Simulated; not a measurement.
**The vacancy V_K (site 2) in K2SO4 (Cmcm) at charge +1**

How does the lattice of K2SO4 (Cmcm) respond to V_K (site 2) at charge +1, and which states lie at the filling edge? The model is a cell of 56 host atoms with 1 K taken out.

Calculated with an electronic-structure code; plane-wave PAW DFT, PBEsol; relaxation and single points of a defect supercell at fixed charge in a uniform background.

### 1. Starting point

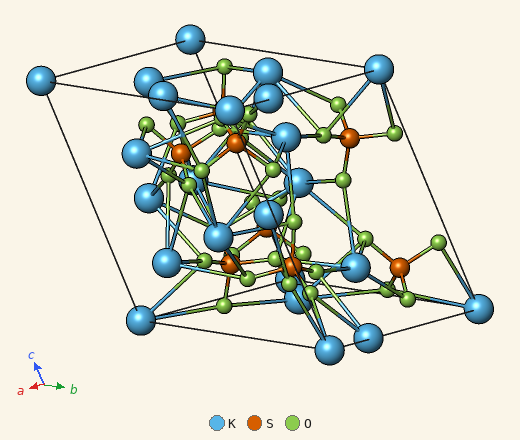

The starting structure, seen slightly off an axis (potassium blue, sulfur orange, oxygen green). Bonds to atoms that aren't drawn are left out. Some periodic images of atoms are drawn too.

The cell holds 55 atoms: 15 K, 8 S and 32 O. Cell: a = 12.642 Å, b = 9.843 Å, c = 11.512 Å, α = 72.1°, β = 47.8°, γ = 60.1°. It derives from K2SO4 (space group Cmcm). Nearest the centre at fractional (0.565, 0.245, 0.767): O33 at 2.77 Å, O54 at 2.90 Å, O41 at 2.90 Å, O25 at 2.90 Å, O55 at 2.95 Å, O26 at 3.01 Å, O43 at 3.03 Å, S19 at 3.34 Å. The cell carries charge +1.

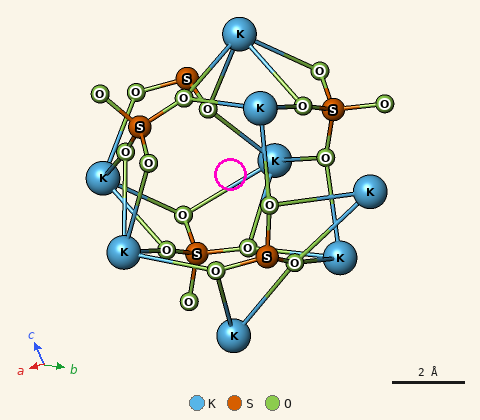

The atoms within 5 Å of the centre. A ring marks the centre wherever it is empty.

Known beforehand: the electronic dielectric constant, (2.29, 2.31, 2.28), and the static one, principal values (5.68, 6.17, 24.79), from a response run on this crystal (DFPT, PBEsol) at that run's own cell.

The cell's shortest repeat is 9.8 Å. The defect is built on the structure that the defect-free cell relaxes to from random displacements, which lies below the symmetric one at these k-points.

Spin is on, and the cell's moment is fixed at 2 μB.

### 2. Geometry, PBEsol

Each atom starts 0.05 Å or so off its site in a random direction. Forces are taken at one point at (¼, ¼, ¼). The cell holds 1 electron fewer than the neutral one, with a uniform background that keeps it neutral on the whole. The moment is locked at 2 μB to get this spin state; other moments, where tried, are runs of their own.

A first try with fixed occupations did not converge (100 cycles in all, 2.5 min). This run has a Fermi–Dirac width of 0.01 eV.

qp1_M2.relax_smeared/input.yaml reads:

```yaml
crystal:
  lattice:
    - [-0.0129981, 9.88623342, 7.87992937]
    - [5.88527326, 0.0, 7.88951006]
    - [5.89827136, 9.88623342, 0.00958069]
  atoms:
    - { symbol: K, position: [0.06500684, 0.74455951, 0.26695278] }
    - { symbol: K, position: [0.01711969, 0.67345257, 0.81487616] }
    - { symbol: K, position: [0.51710267, 0.173522, 0.31488386] }
    - { symbol: K, position: [0.4947052, 0.81489221, 0.17331813] }
    - { symbol: K, position: [0.42341462, 0.76724636, 0.74451333] }
    - { symbol: K, position: [0.92338995, 0.26718904, 0.24454194] }
    - { symbol: K, position: [0.99455034, 0.31489303, 0.67339618] }
    - { symbol: K, position: [0.23294311, 0.26559663, 0.22291465] }
    - { symbol: K, position: [0.27846722, 0.22297917, 0.76566649] }
    - { symbol: K, position: [0.77848385, 0.72298958, 0.2657088] }
    - { symbol: K, position: [0.73292357, 0.76561218, 0.72289119] }
    - { symbol: K, position: [-0.02702793, 0.02851202, -0.01711634] }
    - { symbol: K, position: [0.01564339, -0.01714564, 0.52855312] }
    - { symbol: K, position: [0.51566846, 0.48288248, 0.028514] }
    - { symbol: K, position: [0.47289119, 0.52858888, 0.4829826] }
    - { symbol: S, position: [0.22540886, 0.54596953, 0.44243172] }
    - { symbol: S, position: [0.19242216, 0.53623605, 0.97542355] }
    - { symbol: S, position: [0.69243601, 0.03626541, 0.47539489] }
    - { symbol: S, position: [0.72537873, 0.04590748, 0.94248061] }
    - { symbol: S, position: [0.29590332, 0.97543178, 0.03623101] }
    - { symbol: S, position: [0.28626597, 0.94234337, 0.54591492] }
    - { symbol: S, position: [0.78623719, 0.44236255, 0.04593199] }
    - { symbol: S, position: [0.79591858, 0.47541962, 0.53625832] }
    - { symbol: O, position: [0.3374228, 0.6212442, 0.33930755] }
    - { symbol: O, position: [0.30425794, 0.49957476, 1.00270239] }
    - { symbol: O, position: [0.80424298, -0.00043262, 0.50272489] }
    - { symbol: O, position: [0.83740997, 0.12116826, 0.83924723] }
    - { symbol: O, position: [0.19295304, 1.00286883, 0.00016372] }
    - { symbol: O, position: [0.20199128, 0.83924857, 0.62166369] }
    - { symbol: O, position: [0.70199579, 0.33925866, 0.12152488] }
    - { symbol: O, position: [0.69299292, 0.50280441, 0.50017791] }
    - { symbol: O, position: [0.25009081, 0.05367027, 0.44295074] }
    - { symbol: O, position: [0.37144646, 0.08723149, 0.9518606] }
    - { symbol: O, position: [0.87135553, 0.58730931, 0.45196282] }
    - { symbol: O, position: [0.75013512, 0.55374507, 0.94293659] }
    - { symbol: O, position: [0.0892574, 0.45207237, 0.0872042] }
    - { symbol: O, position: [0.25238263, 0.44348939, 0.55446018] }
    - { symbol: O, position: [0.75239529, 0.94348574, 0.05449916] }
    - { symbol: O, position: [0.58923767, 0.95211959, 0.58714262] }
    - { symbol: O, position: [0.250461, 0.4474339, 0.34306931] }
    - { symbol: O, position: [0.28434893, 0.48656098, 0.81027589] }
    - { symbol: O, position: [0.78439499, 0.98660548, 0.31023585] }
    - { symbol: O, position: [0.7503567, 0.94731346, 0.84323147] }
    - { symbol: O, position: [0.19784884, 0.00027364, 0.20900104] }
    - { symbol: O, position: [0.23621721, 0.03486861, 0.6686586] }
    - { symbol: O, position: [0.73608885, 0.5348298, 0.16877936] }
    - { symbol: O, position: [0.69784988, 0.50019879, 0.70904453] }
    - { symbol: O, position: [0.45905446, 0.84290963, 0.44782145] }
    - { symbol: O, position: [0.41878673, 0.81029391, 0.98618847] }
    - { symbol: O, position: [0.91888691, 0.31032549, 0.48615805] }
    - { symbol: O, position: [0.9590277, 0.34294602, 0.94789529] }
    - { symbol: O, position: [0.09311446, 0.70908189, 0.00052093] }
    - { symbol: O, position: [0.06036969, 0.66905192, 0.53416664] }
    - { symbol: O, position: [0.56035045, 0.16900757, 0.0342306] }
    - { symbol: O, position: [0.59315379, 0.20911595, 0.50048621] }
  host:
    repeats: [1, 1, 1]
    atoms:
      - { symbol: K, position: [0.06500684, 0.74455951, 0.26695278] }
      - { symbol: K, position: [0.01711969, 0.67345257, 0.81487616] }
      # ... 54 more atoms of the perfect host
total_charge: 1
basis:
  ecutwfc: 420
  xc_grid: 2
hamiltonian:
  xc: pbesol
kpoints:
  mp_grid: { grid: [1, 1, 1], shift: [0.25, 0.25, 0.25] }
magnetization:
  spin_polarized: true
  initial_magnetization: 2
  spin_locking: { lock_magnetization: hard }
scf:
  occupations: { method: fermi_dirac, width: 0.01 }
  max_iter: 100
output:
  forces: true
  charged_corrections:
    epsilon: [2.29, 2.31, 2.28]
    static_epsilon: [[24.79, 0.0, 0.03], [0.0, 5.68, 0.0], [0.03, 0.0, 6.17]]
    defect_position: [0.564869, 0.244619, 0.767043]
relax:
  f_tol: 0.02
  max_steps: 80
  random_displacement: { amplitude: 0.05, seed: 7715 }
checkpoint:
  write: "../qp1_M2.relax_smeared.run"
  compress: false
  write_wavefunctions: true
  write_every: 100000
```

The run is started by

```sh
$ dft run input.yaml --threads 4 --pin off --max-ram 7536MiB --backend cpu --events-out ev --progress --plain --runs-dir out
```

Numbers of over 12 decimals in the logs are rounded to 6 here.

What it wrote:

```text
[... repeated set-up lines and file paths are left out, and long positions are rounded to six places ...]
Engine: dft, aarch64-unknown-linux-gnu
Pseudopotentials: kind: paw
Pseudopotential: K, paw, valence charge 9, recommended cutoff 420 eV (normal), K.paw
Pseudopotential: S, paw, valence charge 6, recommended cutoff 420 eV (normal), S.paw
Pseudopotential: O, paw, valence charge 6, recommended cutoff 420 eV (normal), O.paw
Functional definition: PBEsol
  exchange = pbesol_x
  correlation = pbesol_c
Crystal: 55 atoms, lattice volume = 918.986 Å³
Basis set: ecut = 420 eV, 17985 PW (Γ), exchange–correlation on 180×144×160 points (8 copies of the dense FFT grid, shifted against one another)
Bands: 243, of which v1, the nominal top of the filled ones, is band 187 counted from 1 (186 counted from 0)
Symmetry: 1 space group operations
k-points: 1
Non-local potential: K, projectors of the file, l = 0: 3, l = 1: 2, l = 2: 2
Non-local potential: S, projectors of the file, l = 0: 2, l = 1: 2, l = 2: 2
Non-local potential: O, projectors of the file, l = 0: 2, l = 1: 2, l = 2: 1
PAW form: soft (Blöchl's): semilocal exchange-correlation on the pseudo side does not see the compensation charge
PAW frozen core: K, regenerated for the run's functional, and the local potential with it (the file was generated under x = pbe(κ = 0.804, μ = 0.219515), c = pbe(β = 0.066725))
PAW frozen core: S, regenerated for the run's functional, and the local potential with it (the file was generated under x = pbe(κ = 0.804, μ = 0.219515), c = pbe(β = 0.066725))
PAW frozen core: O, regenerated for the run's functional, and the local potential with it (the file was generated under x = pbe(κ = 0.804, μ = 0.219515), c = pbe(β = 0.066725))
PAW one-centre angular grid: K, 110 points (default); XC on 64 Gauss nodes
PAW one-centre angular grid: S, 110 points (default); XC on 64 Gauss nodes
PAW one-centre angular grid: O, 110 points (default); XC on 64 Gauss nodes
Initial density: superposition of atomic densities (chi_scale 0.1, normalization cell, long waves kept (reshape's long-wave potential 0.34 eV rms))
Starting moments: Σ|m| = 2 μB on 55 of 55 sites
Initial wavefunctions: pseudopotential atomic-orbital guess
Functional: x = pbesol(κ = 0.804, μ = 0.123457), c = pbesol(β = 0.046)
SCF iter   1: F=—  HF=-47831.474518 eV  |F-HF|=—  |Δ(HF+E_count)|=         —  Δρ=4.41e-2 (↑4.03e-2 ↓4.41e-2)  dr2=1.18e2  dr2_m=7.41e-1  M=2.000 μB ∫|m|=2.099 μB  β_m=0.30  ethr=3.10e-3  ⟨swp⟩=7.0  Hψ=2284  notcnv=0  defer=90
preconditioner: auto → Resta (q_TF=auto, 2.349 Å⁻¹)  ε∞=3.2  [insulator: Δε(μ)=0.060 eV  Ē_g=15.354 eV  σ=0.010 eV  W_gap=0.90  n_scr=214 (ndim 8)  ℏωp=22.7 eV  f_vac=0.024  D(μ)=9.22/eV (n_scr^D=44)  ε∞_Penn≈3.2]
spin=Collinear: Resta preconditioning applied to the charge; magnetization (m = ρ↑ − ρ↓) channel mixes plain (no charge-response kernel on spin).
SCF iter   2: F=—  HF=-47806.421608 eV  |F-HF|=—  |Δ(HF+E_count)|=    2.51e1  Δρ=3.24e-2 (↑2.54e-2 ↓3.24e-2)  dr2=4.90e1  dr2_m=7.81e-1  M=2.000 μB ∫|m|=2.170 μB  β_m=0.46  ethr=3.10e-3  ⟨swp⟩=3.5  Hψ=925  notcnv=0  defer=101
SCF iter   3: F=—  HF=-47796.711640 eV  |F-HF|=—  |Δ(HF+E_count)|=    9.71e0  Δρ=3.68e-2 (↑1.58e-2 ↓3.68e-2)  dr2=3.08e1  dr2_m=1.42e0  M=2.000 μB ∫|m|=2.312 μB  β_m=0.40  ethr=3.10e-3  ⟨swp⟩=8.0  Hψ=1742  notcnv=0  defer=102
SCF iter   4: F=—  HF=-47792.939327 eV  |F-HF|=—  |Δ(HF+E_count)|=    3.77e0  Δρ=3.11e-2 (↑7.02e-3 ↓3.11e-2)  dr2=1.99e1  dr2_m=1.75e0  M=2.000 μB ∫|m|=2.352 μB  β_m=0.43  ethr=3.10e-3  ⟨swp⟩=6.0  Hψ=920  notcnv=0  defer=103
SCF iter   5: F=—  HF=-47791.864081 eV  |F-HF|=—  |Δ(HF+E_count)|=    1.08e0  Δρ=2.64e-2 (↑6.05e-3 ↓2.64e-2)  dr2=1.45e1  dr2_m=1.30e0  M=2.000 μB ∫|m|=2.358 μB  β_m=0.47  ethr=3.10e-3  ⟨swp⟩=5.0  Hψ=790  notcnv=0  defer=102
SCF iter   6: F=—  HF=-47791.258786 eV  |F-HF|=—  |Δ(HF+E_count)|=   6.05e-1  Δρ=1.94e-2 (↑5.40e-3 ↓1.94e-2)  dr2=6.36e0  dr2_m=6.77e-1  M=2.000 μB ∫|m|=2.299 μB  β_m=0.47  ethr=3.10e-3  ⟨swp⟩=5.0  Hψ=644  notcnv=0  defer=102
SCF iter   7: F=—  HF=-47790.888747 eV  |F-HF|=—  |Δ(HF+E_count)|=   3.70e-1  Δρ=1.80e-2 (↑4.73e-3 ↓1.80e-2)  dr2=6.62e0  dr2_m=6.13e-1  M=2.000 μB ∫|m|=2.303 μB  β_m=0.43  ethr=1.70e-3  ⟨swp⟩=5.0  Hψ=674  notcnv=0  defer=102
SCF iter   8: F=—  HF=-47790.953676 eV  |F-HF|=—  |Δ(HF+E_count)|=   6.49e-2  Δρ=1.91e-2 (↑2.42e-3 ↓1.91e-2)  dr2=6.30e0  dr2_m=6.95e-1  M=2.000 μB ∫|m|=2.337 μB  β_m=0.45  ethr=1.70e-3  ⟨swp⟩=5.5  Hψ=493  notcnv=0  defer=102
SCF iter   9: F=—  HF=-47790.655104 eV  |F-HF|=—  |Δ(HF+E_count)|=   2.99e-1  Δρ=1.41e-2 (↑1.55e-3 ↓1.41e-2)  dr2=3.53e0  dr2_m=4.10e-1  M=2.000 μB ∫|m|=2.325 μB  β_m=0.39  ethr=1.69e-3  ⟨swp⟩=5.0  Hψ=491  notcnv=0  defer=102
SCF iter  10: F=—  HF=-47790.683019 eV  |F-HF|=—  |Δ(HF+E_count)|=   2.79e-2  Δρ=1.62e-2 (↑1.63e-3 ↓1.62e-2)  dr2=4.31e0  dr2_m=5.17e-1  M=2.000 μB ∫|m|=2.315 μB  β_m=0.29  ethr=9.44e-4  ⟨swp⟩=5.5  Hψ=496  notcnv=0  defer=102
SCF iter  11: F=—  HF=-47790.560595 eV  |F-HF|=—  |Δ(HF+E_count)|=   1.22e-1  Δρ=1.24e-2 (↑1.20e-3 ↓1.24e-2)  dr2=2.82e0  dr2_m=3.06e-1  M=2.000 μB ∫|m|=2.279 μB  β_m=0.22  ethr=9.44e-4  ⟨swp⟩=1.5  Hψ=475  notcnv=0  defer=102
[...]
relax step   9: F+E_penalty+E_count = -47792.10210127 eV  Δ(F+E_penalty+E_count) = -7.454e-4 eV  max|allowed force component| = 6.816e-2 eV/Å  Δτ_max = 0.0612 Å  (26 SCF iters, accepted)
relax step  10: F+E_penalty+E_count = -47792.10358789 eV  Δ(F+E_penalty+E_count) = -1.487e-3 eV  max|allowed force component| = 5.297e-2 eV/Å  Δτ_max = 0.0354 Å  (17 SCF iters, dr2 threshold 2.78e-6 eV, accepted)
relax step  11: F+E_penalty+E_count = -47792.10350564 eV  Δ(F+E_penalty+E_count) = +8.225e-5 eV  max|allowed force component| = 8.691e-2 eV/Å  Δτ_max = 0.0143 Å  (18 SCF iters, dr2 threshold 1.69e-6 eV, rejected (line search))
relax step  12: F+E_penalty+E_count = -47792.10358801 eV  Δ(F+E_penalty+E_count) = -1.176e-7 eV  max|allowed force component| = 5.297e-2 eV/Å  Δτ_max = 0.0000 Å  (23 SCF iters, accepted)
relax step  13: F+E_penalty+E_count = -47792.10319338 eV  Δ(F+E_penalty+E_count) = +3.946e-4 eV  max|allowed force component| = 7.614e-2 eV/Å  Δτ_max = 0.0294 Å  (18 SCF iters, dr2 threshold 1.69e-6 eV, rejected (line search))
[...]
relax step  14: F+E_penalty+E_count = -47792.10419675 eV  Δ(F+E_penalty+E_count) = -6.087e-4 eV  max|allowed force component| = 8.509e-3 eV/Å  Δτ_max = 0.0146 Å  (23 SCF iters, accepted)
NSCF: frozen V_eff on 1 k-points
the band table was solved once a step of the walk had ended and its energy, with any forces and stress, was formed, with the checks that follow a solve (2226 applications of the Hamiltonian). They found nothing against the state; [...]
SCF converged after 23 iterations
Stability checked in part: among states of this total moment the steps that led to this state did not find it unstable. No probe was made; neither looks for a lower state of another moment (fixed_total_moment; see scf.lower_state_search)
Magnetization: 2.0000 μB (188.0000 up, 186.0000 down)
Absolute magnetization: 2.2197 μB (∫|ρ↑−ρ↓|, with the PAW one-centre terms)
Spin contamination: 0.0017 ħ² per cell (⟨S²⟩ above its minimum at these occupations)
Per-site moments (μB) at R_I (Å): [(-0.000347796, 1.101828), (-0.000341253, 1.155758), (-0.000398043, 1.152103), [... 52 left out ...]
Free energy (F): -47792.104197 eV
Harris-Foulkes:  -47792.104197 eV  (|F-HF|=1.83e-9)
Internal energy: -47792.092385 eV  (E = F + TS)
E sigma→0 (E₀):  -47792.098291 eV
Entropy (-TS):   -0.011811 eV (-0.215 meV/atom)
Fermi energy:    2.659881 (↑ 5.371406, ↓ 2.659881) eV
--- Per-component energies (eV) ---
  E_band       = -2609.186492
  E_kinetic    = 10378.573934
  E_local      = -24954.380305  (includes V_loc(G=0)·N_el)
  E_nonlocal   = 1957.227070
  E_hartree    = 8904.071285
  E_xc         = -5113.917275
  E_vxc        = -6161.061277  (∫ρ·V_xc dr)
  E_paw        = -20985.620472  (= ΣΔE_a)
  E_vpaw       = -1637.766273  (= ΣTr[D̂ρ^β])
  E_aug_tail   = 0.077824  (compensation charges beyond the density's cutoff)
  E_ewald      = -17981.367532
  E_core_change = 3.243085  (= ΣΔE_core)
  E_smearing   = -0.011811  (= −TS)
  E_closure    = -0.000000  (closes the sum)
  E_deformation_potential = 11.965602  (in the stress; not in F)
  Σ components = -47792.104197   (vs F -47792.104197, Δ=0.00e0)
--- Forces (eV/Å), atoms counted from 1 ---
  atom   1  K     -0.00118070    -0.00032893     0.00069462
  atom   2  K     -0.00015024     0.00004455     0.00035517
  [... 16 atoms left out ...]
  atom  19  S      0.00404380    -0.00065779    -0.00258395
  [... 5 atoms left out ...]
  atom  25  O      0.00156149    -0.00030532     0.00203880
  atom  26  O      0.00076737    -0.00098988    -0.00003679
  [... 4 atoms left out ...]
  atom  31  O     -0.00099057     0.00092560     0.00063084
  [... 1 atom left out ...]
  atom  33  O     -0.00129575    -0.00202532    -0.00772053
  [... 7 atoms left out ...]
  atom  41  O      0.00212014     0.00030980    -0.00082845
  [... 1 atom left out ...]
  atom  43  O     -0.00127900     0.00098482     0.00313436
  [... 3 atoms left out ...]
  atom  47  O     -0.00378728    -0.00144540     0.00047527
  [... 6 atoms left out ...]
  atom  54  O     -0.00251112     0.00124460     0.00134090
  atom  55  O     -0.00179570     0.00418894    -0.00411774
  max |Σ_I F_I| component: 1.54e-5 eV/Å
--- Charged-cell corrections in eV (Makov–Payne, q = +1.000 e, ε = [[24.790, 0.000, 0.030], [0.000, 5.680, 0.000], [0.030, 0.000, 6.170]]) ---
  F (periodic)     = -47792.104197  (uncorrected; the corrections below are reported, never added to it)
  E_corr1          = +0.201479  (monopole, q²α_M/2ε̄L, of the cell on which ε is isotropic)
  F Makov-Payne    = -47791.902717  (F + E_corr1; no measured alignment; for a localised charge, not one spread in a band: unchecked)
  no potential alignment in this run, which stands beside a crystal: run the host's input off dft write-host-input, and read the two finished runs by dft place-levels (neither reads a slab, a wire or a sheet, whose cell leaves a vacuum)
--- Band table (eV) ---
  k-point 0 ↑: bands = ["-24.8529", "-24.8238", "-24.8166", "-24.7933", [... 235 left out ...] "12.2601", "12.3040", "12.3639", "12.3989"]
  k-point 0 ↓: bands = ["-24.8531", "-24.8240", "-24.8167", "-24.7935", [... 235 left out ...] "12.2855", "12.3214", "12.3861", "12.4147"]
--- Relaxed structure (14 steps of the walk, 12 accepted, 0 SCFs on fresh bases) ---
  F+E_penalty+E_count = -47792.10419675 eV   max|allowed force component| = 8.509e-3 eV/Å
  atoms:
    - { symbol: K, position: [0.077871, 0.744821, 0.256536] }
    - { symbol: K, position: [0.009669, 0.674932, 0.818027] }
    [... 16 atoms left out ...]
    - { symbol: S, position: [0.720016, 0.046649, 0.952622] }
    [... 5 atoms left out ...]
    - { symbol: O, position: [0.294776, 0.520560, 1.000262] }
    - { symbol: O, position: [0.813748, 0.000439, 0.481124] }
    [... 4 atoms left out ...]
    - { symbol: O, position: [0.705516, 0.508000, 0.492027] }
    [... 1 atom left out ...]
    - { symbol: O, position: [0.386777, 0.047925, 0.955843] }
    [... 7 atoms left out ...]
    - { symbol: O, position: [0.282675, 0.512930, 0.798583] }
    [... 1 atom left out ...]
    - { symbol: O, position: [0.757524, 0.942986, 0.848345] }
    [... 3 atoms left out ...]
    - { symbol: O, position: [0.723960, 0.521582, 0.686092] }
    [... 6 atoms left out ...]
    - { symbol: O, position: [0.550221, 0.154114, 0.054445] }
    - { symbol: O, position: [0.593110, 0.200114, 0.487311] }
```

Run time: 11 min. Hardware: 4 threads of Arm Neoverse V1, shared host; peak memory 2.7 GiB.

Step by step:

| step | energy less that of the first step (eV) | largest force component (eV/Å) |
| --- | --- | --- |
| 1 | 0.0000 | 5.1520 |
| 2 | -0.9328 | 3.5140 |
| 3 | -1.5850 | 0.2982 |
| 4 | -1.5914 | 0.4488 |
| 5 | -1.6134 | 0.1481 |
| 6 | -1.6250 | 0.0968 |
| 7 | -1.6277 | 0.0477 |
| 8 | -1.6287 | 0.0369 |
| 9 | -1.6294 | 0.0682 |
| 10 | -1.6309 | 0.0530 |
| 11 | -1.6308 | 0.0869 |
| 12 | -1.6309 | 0.0530 |
| 13 | -1.6305 | 0.0761 |
| 14 | -1.6315 | 0.0085 |

Relaxation steps 11, 13 were tried and not accepted.

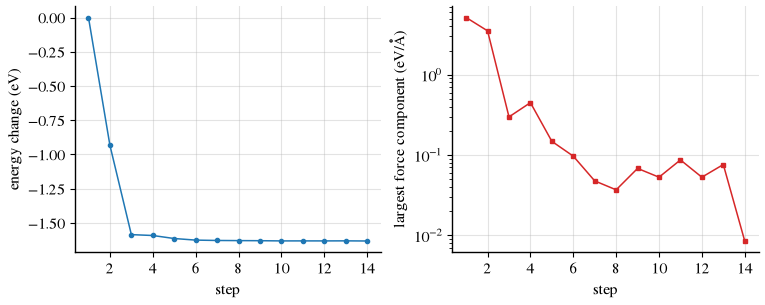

Energy and largest force along the relaxation.

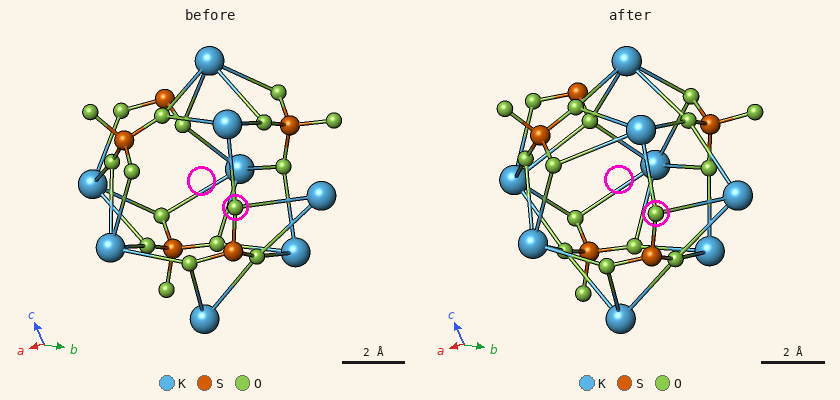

Before and after: the atoms that start within 5 Å of the centre. O47, which moves most, is ringed if it is among them. A ring with no atom in it marks the empty centre.

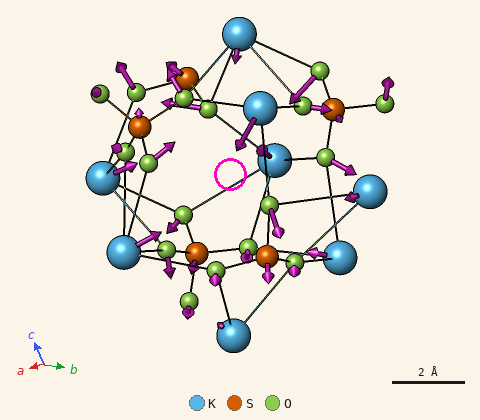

Displacements in the relaxation from the typed sites near the centre, exaggerated, the mean shift taken out; the longest in the cell stands for 0.38 Å. A ring marks the centre wherever it is empty.

The atoms that moved most (Å, from the sites as typed, ahead of the random displacement, the mean shift of all atoms taken out):

```
atom      dx      dy      dz  length
 O47  -0.011   0.033   0.375   0.377
 K14  -0.344  -0.112  -0.018   0.363
 O49  -0.026   0.019  -0.355   0.356
 O33  -0.209   0.193  -0.189   0.341
 O24   0.245   0.218  -0.008   0.328
 O36  -0.324   0.007   0.015   0.324
 O29   0.296  -0.120  -0.014   0.320
 O34  -0.218  -0.061   0.203   0.304
```

The largest force component ends at 0.0085 eV/Å, within the tolerance of 0.02 eV/Å. The energy fell by 1.63 eV, counted from the randomly displaced start.

The atoms nearest to the centre after the run:

| atom | distance (Å) |
| --- | --- |
| O33 | 2.956 |
| O25 | 3.026 |
| O41 | 3.046 |
| O54 | 3.051 |
| O43 | 3.124 |
| O55 | 3.139 |
| O26 | 3.148 |
| S19 | 3.386 |
| S17 | 3.434 |

(Continued in part 2 of 2.)

[Logs are printed without paths, hosts, clocks, repeated set-up lines and the standing remarks that a program may print on its own settings, such as how far it seeks lower states.]

[Hosts, paths, dates, database ids (printed as entryN), source tags and the programs' standing remarks are cut or masked in the printed files.]

[A defect's name tells the site on which it was built; relaxed atoms can leave that site.]

[For some hosts the program warned that the k-mesh of the response run may be too coarse for force constants and the static dielectric constant; such warnings are not shown here.]
